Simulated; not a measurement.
**Single-point calculation of CH$_{8}$Cl$_{2}$OSi$_{2}$**

CH$_{8}$Cl$_{2}$OSi$_{2}$, computed with RKS PBE0-D4/def2-TZVPP.

The geometry is a transition state. The reaction was set up to form Si1–O7 and Si2–H6 and to break Si1–Si2 and H6–O7 (atoms counted from 1 in the order of the input); sticks are drawn by distance alone. The geometry comes from this level: PBE0-D4/def2-TZVP.

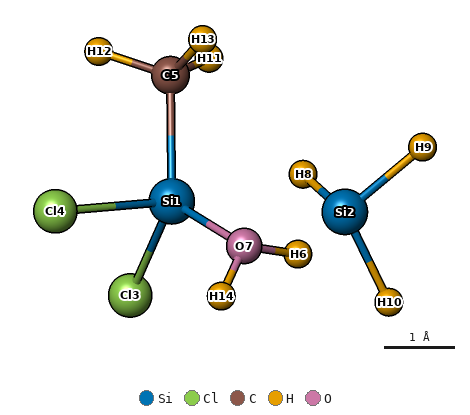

Fig. 1: The input geometry (ball-and-stick view, seen at a tilt; atoms are numbered from 1 in the order of the input). Bond lengths as drawn: Cl–Si 2.06 to 2.12 Å, C–H 1.09 Å, C–Si 1.85 Å, H–O 0.97 to 1.08 Å, H–Si 1.49 to 1.50 Å and O–Si 1.80 Å.

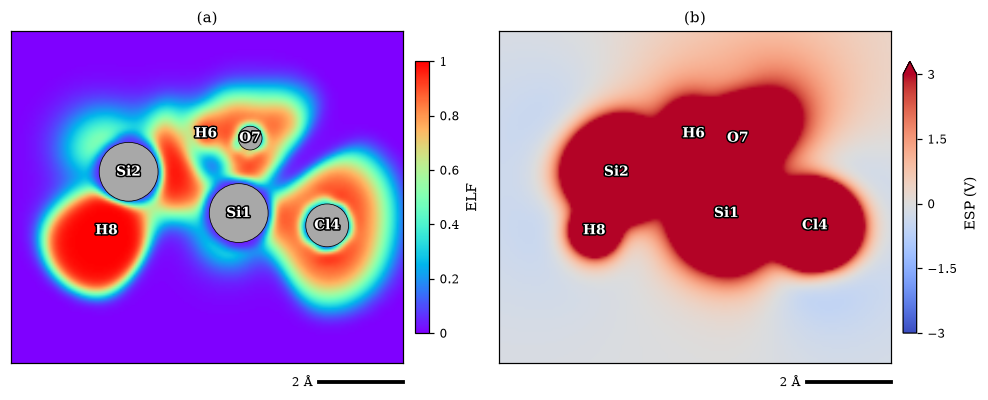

Fig. 2: (a) ELF; (b) molecular electrostatic potential on the plane of atoms Cl4, Si1 and O7. Grey discs, where drawn, cover atomic cores. Atoms in the plane: Si, Cl, H and O. Si1···Si2 (2.80 Å): the ELF peaks at about 0.95 between the atoms.

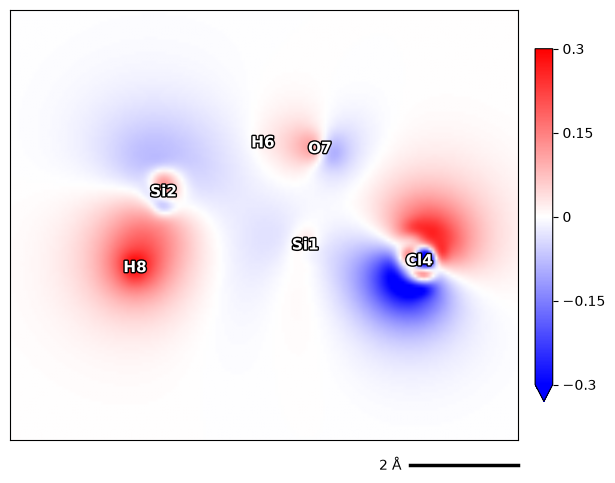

Fig. 3: One frontier orbital on the plane of atoms Cl4, Si1 and O7 (values in Å⁻³ᐟ²; the overall sign is arbitrary). The HOMO−1, at −8.69 eV.

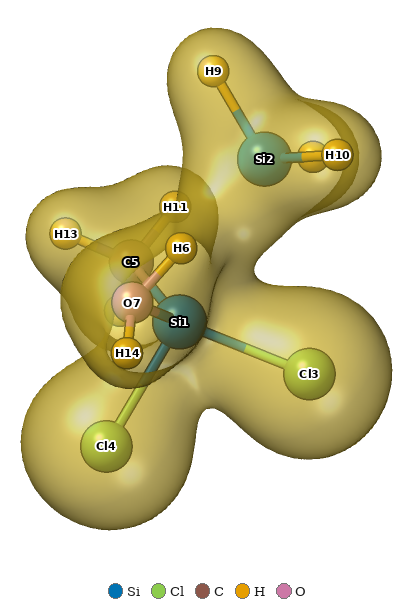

Fig. 4: Isosurface of the total electron density at 0.2 e/Å³ (yellow), seen at an oblique angle. At this value the surface is in one piece. On the grid the lowest density along these lines, outside the cores, is 0.32 e/Å³ (Si···Si, 2.80 Å), 0.66 e/Å³ (Si–O, 1.80 Å), 0.88 e/Å³ (C–Si, 1.85 Å) and 0.68 e/Å³ (Si–Cl, 2.06 Å).

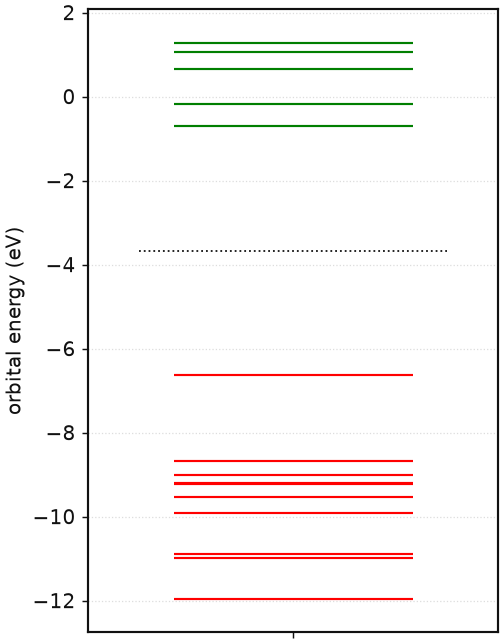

Fig. 5: Orbital energies near the frontier; the dotted line parts filled from empty levels, and levels within 0.02 eV of each other stand side by side. Highest filled −6.63 eV, lowest empty −0.70 eV, 5.93 eV apart.

The input that produced these results follows, with the program's output.

### The input
```yaml
crystal:
  periodic: [false, false, false]
  atoms:
    - {symbol: Si, position_ang: [-0.809793, 0.284231, -0.447707]}
    - {symbol: Si, position_ang: [1.123901, -1.413971, 0.650009]}
    - {symbol: Cl, position_ang: [-1.234633, -1.298920, -1.688169]}
    - {symbol: Cl, position_ang: [-2.511047, 1.481614, -0.874376]}
    - {symbol: C, position_ang: [0.543801, 1.476246, -0.869112]}
    - {symbol: H, position_ang: [-0.629752, -0.637052, 1.378442]}
    - {symbol: O, position_ang: [-1.374806, 0.132403, 1.257414]}
    - {symbol: H, position_ang: [1.826128, -1.461808, -0.667006]}
    - {symbol: H, position_ang: [2.140889, -0.921446, 1.634291]}
    - {symbol: H, position_ang: [0.838430, -2.839895, 1.008297]}
    - {symbol: H, position_ang: [1.491017, 0.971853, -1.053748]}
    - {symbol: H, position_ang: [0.251324, 2.063395, -1.742320]}
    - {symbol: H, position_ang: [0.666343, 2.157791, -0.022347]}
    - {symbol: H, position_ang: [-2.321703, 0.005560, 1.436333]}
basis:
  gaussian: {orbitals: def2-TZVPP}
hamiltonian: {xc: pbe0, dispersion: d4}
output: {orbitals: {seedname: orbitals}}
```

Command:
```bash
dft run in.yaml --threads 4 --pin off --events-out ev --progress --plain --max-ram 66560MiB --backend cuda --devices 0, --max-vram 37GiB
```

### What the program printed
```
Functional definition: PBE0
  name "PBE0"
  cite "Adamo & Barone, J. Chem. Phys. 110, 6158 (1999) doi:10.1063/1.478522"
  cite "Perdew, Burke & Ernzerhof, Phys. Rev. Lett. 77, 3865 (1996) doi:10.1103/PhysRevLett.77.3865"
  parent pbe
  parameter a = 0.25
  parameter kappa = 0.804
  parameter beta = 0.06672455060314922
  exchange = (1 - a)*pbe_x(kappa = kappa, mu = beta*pi^2/3) + a*exact_x
  correlation = pbe_c(beta = beta)
2035 factors; their error is unknown
mean field evaluation 1: about -43993.1503 eV, gradient 6.3e1 eV
mean field evaluation 2: about -43988.7428 eV, gradient 7.7e1 eV
mean field evaluation 4: about -44000.8478 eV, gradient 3.9e0 eV
mean field evaluation 8: about -44000.8768 eV, gradient 8.2e-2 eV
mean field evaluation 16: about -44000.9721 eV, gradient 8.0e-5 eV
mean field -44000.97212424 eV, -1617.0059006358 hartree, gradient 8.0e-5 eV, S^2 0.000000; 0 other end points of the search recorded, 0 dependent functions left out
reference -44000.97216196 eV, -1617.0059020220 hartree; 42, 42 occupied and 300, 300 virtual orbitals, 2035 factors
Total energy: -44001.36421618 eV, -1617.0203097487 hartree
```

### Results in brief

| quantity | value |
| --- | --- |
| outcome | converged |
| total energy | −44001.3642 eV |
| mean-field energy | −44000.9722 eV |
| dispersion energy | −0.3921 eV |
| SCF solution under orbital rotations | stable |
| HOMO | −6.63 eV |
| LUMO | −0.70 eV |
| hardware | 4 CPU threads and a GPU, shared host |
| wall time | 4.9 s (CPU time 4.5 s) |
| peak memory | 0.86 GiB |

Hardware: one NVIDIA H100 GPU, with 4 threads of AMD EPYC 7R13. The machine and GPU were shared, and the program was a development build.
